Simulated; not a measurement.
# CH₆N₂Si: single points with varied inputs

How do the results and run time of CH₆N₂Si respond when the settings are drawn wide?

The runs use an electronic-structure code, Gaussian basis; the settings change from run to run.

## Step 1: The relaxed structure

The structure was relaxed beforehand with PBE0-D4 in a triple-zeta def2 set.

SMILES `N=C[SiH2]N`, 10 atoms, charge 0, spin multiplicity 1.

Atoms are counted from 1 here; the program's logs count them from 0.

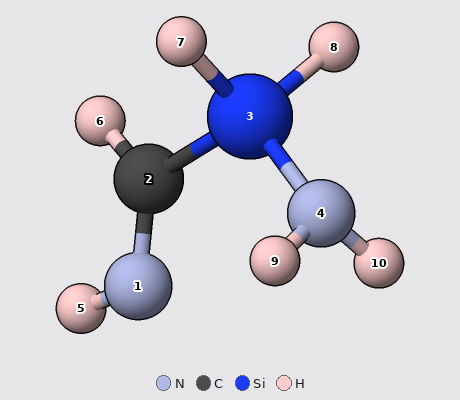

The structure; nitrogen light blue, carbon dark grey, silicon blue, hydrogen pink; atoms are numbered from 1 in the order of the file.

## Step 2: HSE06/pcseg-2

This run has charge +1, multiplicity 2.

Contents of in.yaml:

```yaml
crystal:
  periodic: [false, false, false]
  atoms:
    - {symbol: N, position_ang: [-0.298655, 0.362073, -1.790432]}
    - {symbol: C, position_ang: [-0.932177, -0.167610, -0.824404]}
    - {symbol: Si, position_ang: [-0.105050, -0.294984, 0.875433]}
    - {symbol: N, position_ang: [1.483808, 0.338551, 0.967898]}
    - {symbol: H, position_ang: [-0.855294, 0.367987, -2.648408]}
    - {symbol: H, position_ang: [-1.956414, -0.559567, -0.948509]}
    - {symbol: H, position_ang: [-0.074500, -1.739385, 1.230827]}
    - {symbol: H, position_ang: [-0.975038, 0.435504, 1.836071]}
    - {symbol: H, position_ang: [2.203212, -0.130403, 0.437913]}
    - {symbol: H, position_ang: [1.593206, 1.336535, 0.866710]}
basis:
  gaussian: {orbitals: pcseg-2}
total_charge: 1
magnetization: {spin_polarized: true, initial_magnetization: 1}
hamiltonian: {xc: {name: HSE06}}
```

On the command line:

```
$ dft run in.yaml --threads 2 --pin off --events-out ev --progress --plain --max-ram 4352MiB
```

What it wrote:

```text
Functional definition: HSE06
  name "HSE06"
  cite "Heyd, Scuseria & Ernzerhof, J. Chem. Phys. 118, 8207 (2003) doi:10.1063/1.1564060"
  cite "Krukau, Vydrov, Izmaylov & Scuseria, J. Chem. Phys. 125, 224106 (2006) doi:10.1063/1.2404663"
  cite "Heyd & Scuseria, J. Chem. Phys. 120, 7274 (2004) doi:10.1063/1.1668634"
  cite "Ernzerhof & Perdew, J. Chem. Phys. 109, 3313 (1998) doi:10.1063/1.476928"
  cite "Perdew, Burke & Ernzerhof, Phys. Rev. Lett. 77, 3865 (1996) doi:10.1103/PhysRevLett.77.3865"
  parent pbe
  parameter a = 0.25
  parameter omega = 0.11/bohr
  # The whole range is PBE's own exchange, as in plane waves. The composition of these papers is wPBEh.
  exchange = pbe_x - a*pbe_x_sr(omega) + a*exact_x_sr(omega)
  correlation = pbe_c
1071 factors; their error is unknown
88 factors; integrals over basis functions are off by at most 5.2e-7 eV
mean field evaluation 1: about -11952.4454 eV, gradient 7.2e1 eV
mean field evaluation 2: about -11833.8594 eV, gradient 1.4e2 eV
mean field evaluation 4: about -11968.9106 eV, gradient 3.9e1 eV
mean field evaluation 8: about -11976.5562 eV, gradient 4.8e-1 eV
mean field evaluation 16: about -11976.5781 eV, gradient 2.7e-3 eV
mean field -11976.57805429 eV, -440.1311254790 hartree, gradient 5.3e-5 eV, S^2 0.758046; 0 other end points of the search recorded, 0 dependent functions left out
reference -11976.57810048 eV, -440.1311271764 hartree; 20, 19 occupied and 188, 189 virtual orbitals, 1071 factors
Total energy: -11976.57810048 eV, -440.1311271764 hartree
```

Run time: 8 s. Hardware: 2 threads of Arm Neoverse V2, shared host; peak memory 0.53 GiB.

⟨S²⟩ 0.758.

## Step 3: r2SCANh/pcseg-2

This run has finite nuclei, high accuracy, the search for lower states set to full.

Changes to in.yaml since step 2:

```diff
@@ -14,5 +14,5 @@
 basis:
-  gaussian: {orbitals: pcseg-2}
-total_charge: 1
-magnetization: {spin_polarized: true, initial_magnetization: 1}
-hamiltonian: {xc: {name: HSE06}}
+  gaussian: {orbitals: pcseg-2, nuclear_model: gaussian}
+hamiltonian: {xc: {name: r2SCANh}}
+accuracy: high
+scf: {lower_state_search: full}
```

The command is unchanged.

What it wrote, shortened:

```text
Functional definition: r2SCANh
  name "r2SCANh"
  cite "Bursch, Neugebauer, Ehlert & Grimme, J. Chem. Phys. 156, 134105 (2022) doi:10.1063/5.0086040"
  cite "Furness, Kaplan, Ning, Perdew & Sun, J. Phys. Chem. Lett. 11, 8208 (2020) doi:10.1021/acs.jpclett.0c02405"
  cite "Furness, Kaplan, Ning, Perdew & Sun, J. Phys. Chem. Lett. 11, 9248 (2020) doi:10.1021/acs.jpclett.0c03077"
  parent r2scan
[...]
3842 factors; integrals over basis functions are off by at most 8.4e-9 eV
[...]
mean field -11990.94733620 eV, -440.6591868492 hartree, gradient 3.4e-8 eV, S^2 0.000000; 0 other end points of the search recorded, 0 dependent functions left out
reference -11990.94733730 eV, -440.6591868897 hartree; 20, 20 occupied and 188, 188 virtual orbitals, 3842 factors
Total energy: -11990.94733730 eV, -440.6591868897 hartree
```

It took 25 s on 2 threads of Arm Neoverse V2, shared host; peak memory 1.2 GiB.

## Step 4: PBEsol/ANO-RCC-VTZP

This run has unrestricted orbitals.

Changes to in.yaml since step 3:

```diff
@@ -14,5 +14,5 @@
 basis:
-  gaussian: {orbitals: pcseg-2, nuclear_model: gaussian}
-hamiltonian: {xc: {name: r2SCANh}}
-accuracy: high
-scf: {lower_state_search: full}
+  gaussian: {orbitals: ANO-RCC-VTZP}
+magnetization: {spin_polarized: true, initial_magnetization: 0}
+hamiltonian: {xc: {name: PBEsol}}
+output: {forces: true}
```

Launched as before.

What it wrote, shortened:

```text
Functional definition: PBEsol
  name "PBEsol"
  cite "Perdew et al., Phys. Rev. Lett. 100, 136406 (2008) doi:10.1103/PhysRevLett.100.136406"
  cite "Perdew, Burke & Ernzerhof, Phys. Rev. Lett. 77, 3865 (1996) doi:10.1103/PhysRevLett.77.3865"
  parent pbesol
[...]
1372 factors; their error is unknown
[...]
mean field -11972.85682506 eV, -439.9943728272 hartree, gradient 9.3e-6 eV, S^2 0.000000; 0 other end points of the search recorded, 0 dependent functions left out
[...]
reference -11972.85689062 eV, -439.9943752363 hartree; 20, 20 occupied and 188, 188 virtual orbitals, 1372 factors
Total energy: -11972.85689062 eV, -439.9943752363 hartree
Relativity: scalar
Atom 0 at    -0.298655     0.362073    -1.790432 Å, force     0.556162     0.263408    -0.107695 eV/Å
Atom 1 at    -0.932177    -0.167610    -0.824404 Å, force    -0.058205    -0.145831     0.435837 eV/Å
Atom 2 at    -0.105050    -0.294984     0.875433 Å, force    -0.127130    -0.012102    -0.156319 eV/Å
Atom 3 at     1.483808     0.338551     0.967898 Å, force    -0.077423    -0.122036     0.308715 eV/Å
Atom 4 at    -0.855294     0.367987    -2.648408 Å, force    -0.224343     0.013321    -0.392406 eV/Å
Atom 5 at    -1.956414    -0.559567    -0.948509 Å, force    -0.327886    -0.130621    -0.013765 eV/Å
Atom 6 at    -0.074500    -1.739385     1.230827 Å, force     0.007039    -0.201242     0.057091 eV/Å
Atom 7 at    -0.975038     0.435504     1.836071 Å, force    -0.116695     0.100884     0.140442 eV/Å
Atom 8 at     2.203212    -0.130403     0.437913 Å, force     0.318642    -0.206681    -0.229958 eV/Å
Atom 9 at     1.593206     1.336535     0.866710 Å, force     0.049838     0.440899    -0.041943 eV/Å
Dipole moment:    -0.143460    -0.014038    -0.153554 e Å
```

It took 12 s on 2 threads of Arm Neoverse V2, shared host.

Largest force 0.625 eV/Å, dipole 1.01 D, ⟨S²⟩ 0.000.

## Step 5: revPBE/def2-TZVPP

Options: charge +1, multiplicity 2, atoms shaken by 0.08 Å.

Contents of in.yaml:

```yaml
crystal:
  periodic: [false, false, false]
  atoms:
    - {symbol: N, position_ang: [-0.220198, 0.320359, -1.687782]}
    - {symbol: C, position_ang: [-1.041230, -0.303550, -0.853026]}
    - {symbol: Si, position_ang: [-0.142154, -0.356251, 0.881332]}
    - {symbol: N, position_ang: [1.382668, 0.210436, 1.109258]}
    - {symbol: H, position_ang: [-0.948782, 0.427208, -2.721182]}
    - {symbol: H, position_ang: [-1.944192, -0.683095, -0.921038]}
    - {symbol: H, position_ang: [-0.074270, -1.694403, 1.314826]}
    - {symbol: H, position_ang: [-1.016667, 0.486520, 1.646548]}
    - {symbol: H, position_ang: [2.148681, 0.010701, 0.424722]}
    - {symbol: H, position_ang: [1.493749, 1.439720, 0.797412]}
basis:
  gaussian: {orbitals: def2-TZVPP}
total_charge: 1
magnetization: {spin_polarized: true, initial_magnetization: 1}
hamiltonian: {xc: {name: revPBE}}
output: {forces: true}
```

Same command.

What it wrote, shortened:

```text
Functional definition: revPBE
  name "revPBE"
  cite "Zhang & Yang, Phys. Rev. Lett. 80, 890 (1998) doi:10.1103/PhysRevLett.80.890"
  cite "Perdew, Burke & Ernzerhof, Phys. Rev. Lett. 77, 3865 (1996) doi:10.1103/PhysRevLett.77.3865"
[...]
1132 factors; their error is unknown
[...]
mean field -11980.02837970 eV, -440.2579225991 hartree, gradient 2.7e-5 eV, S^2 0.753067; 2 other end points of the search recorded, 0 dependent functions left out
[...]
reference -11980.02843239 eV, -440.2579245354 hartree; 20, 19 occupied and 199, 200 virtual orbitals, 1132 factors
Total energy: -11980.02843239 eV, -440.2579245354 hartree
Atom 0 at    -0.220198     0.320359    -1.687782 Å, force    -6.413581    -2.137709    -0.986134 eV/Å
Atom 1 at    -1.041230    -0.303550    -0.853026 Å, force     8.650775     4.490924    -2.745830 eV/Å
Atom 2 at    -0.142154    -0.356251     0.881332 Å, force    -1.661464    -0.343074     1.042151 eV/Å
Atom 3 at     1.382668     0.210436     1.109258 Å, force     3.798680     6.310084    -3.251743 eV/Å
Atom 4 at    -0.948782     0.427208    -2.721182 Å, force     2.687608    -0.010156     2.685688 eV/Å
Atom 5 at    -1.944192    -0.683095    -0.921038 Å, force    -4.988743    -2.108028    -0.340339 eV/Å
Atom 6 at    -0.074270    -1.694403     1.314826 Å, force    -0.240216    -1.864698     0.205213 eV/Å
Atom 7 at    -1.016667     0.486520     1.646548 Å, force    -0.892991     0.617857     0.503301 eV/Å
Atom 8 at     2.148681     0.010701     0.424722 Å, force    -0.166173    -1.009998     1.023323 eV/Å
Atom 9 at     1.493749     1.439720     0.797412 Å, force    -0.773894    -3.945201     1.864368 eV/Å
Dipole moment:    -0.244435     0.091024    -0.474657 e Å
```

It took 8.5 s on 2 threads of Arm Neoverse V2, shared host.

Largest force 10.126 eV/Å, ⟨S²⟩ 0.753.

## Step 6: PBE-QIDH/cc-pVTZ

Options: unrestricted orbitals.

Contents of in.yaml:

```yaml
crystal:
  periodic: [false, false, false]
  atoms:
    - {symbol: N, position_ang: [-0.298655, 0.362073, -1.790432]}
    - {symbol: C, position_ang: [-0.932177, -0.167610, -0.824404]}
    - {symbol: Si, position_ang: [-0.105050, -0.294984, 0.875433]}
    - {symbol: N, position_ang: [1.483808, 0.338551, 0.967898]}
    - {symbol: H, position_ang: [-0.855294, 0.367987, -2.648408]}
    - {symbol: H, position_ang: [-1.956414, -0.559567, -0.948509]}
    - {symbol: H, position_ang: [-0.074500, -1.739385, 1.230827]}
    - {symbol: H, position_ang: [-0.975038, 0.435504, 1.836071]}
    - {symbol: H, position_ang: [2.203212, -0.130403, 0.437913]}
    - {symbol: H, position_ang: [1.593206, 1.336535, 0.866710]}
basis:
  gaussian: {orbitals: cc-pVTZ}
magnetization: {spin_polarized: true, initial_magnetization: 0}
hamiltonian: {xc: {name: PBE-QIDH}}
output: {forces: true}
```

The command is unchanged.

What it wrote, shortened:

```text
Functional definition: PBE-QIDH
  name "PBE-QIDH"
  cite "Brémond, Sancho-García, Pérez-Jiménez & Adamo, J. Chem. Phys. 141, 031101 (2014) doi:10.1063/1.4890314"
  cite "Perdew, Burke & Ernzerhof, Phys. Rev. Lett. 77, 3865 (1996) doi:10.1103/PhysRevLett.77.3865"
[...]
1192 factors; integrals over basis functions are off by at most 1.0e-3 eV
[...]
mean field -11975.86472579 eV, -440.1049111400 hartree, gradient 4.7e-6 eV, S^2 0.000000; 2 other end points of the search recorded, 0 dependent functions left out
8 core orbitals not correlated: weight in the atoms' cores, before any rotation towards them, 1.000 or more for the frozen orbitals, at most 0.000 for the correlated occupied ones
reference -11975.86473828 eV, -440.1049115990 hartree; 12, 12 occupied and 188, 188 virtual orbitals, 1192 factors
second order -21.54371238 eV of doubles, -0.00000000 eV of singles
[...]
Atom 0 at    -0.298655     0.362073    -1.790432 Å, force    -0.051055     0.043230    -0.221991 eV/Å
Atom 1 at    -0.932177    -0.167610    -0.824404 Å, force    -0.242919    -0.108782     0.022123 eV/Å
Atom 2 at    -0.105050    -0.294984     0.875433 Å, force    -0.055205    -0.040508     0.049401 eV/Å
Atom 3 at     1.483808     0.338551     0.967898 Å, force     0.186513     0.107718    -0.103281 eV/Å
Atom 4 at    -0.855294     0.367987    -2.648408 Å, force     0.095739    -0.028110     0.238177 eV/Å
Atom 5 at    -1.956414    -0.559567    -0.948509 Å, force     0.199489     0.087393    -0.007206 eV/Å
Atom 6 at    -0.074500    -1.739385     1.230827 Å, force     0.002048     0.099618    -0.022608 eV/Å
Atom 7 at    -0.975038     0.435504     1.836071 Å, force     0.063872    -0.047544    -0.064554 eV/Å
Atom 8 at     2.203212    -0.130403     0.437913 Å, force    -0.172815     0.120034     0.107486 eV/Å
Atom 9 at     1.593206     1.336535     0.866710 Å, force    -0.025667    -0.233049     0.002453 eV/Å
Dipole moment:    -0.154636    -0.016056    -0.162309 e Å
```

Wall time 28 s (2 threads of Arm Neoverse V2, shared host); peak memory 1 GiB.

Largest force 0.267 eV/Å, dipole 1.08 D, ⟨S²⟩ 0.000.

(Continued in part 2 of 2.)
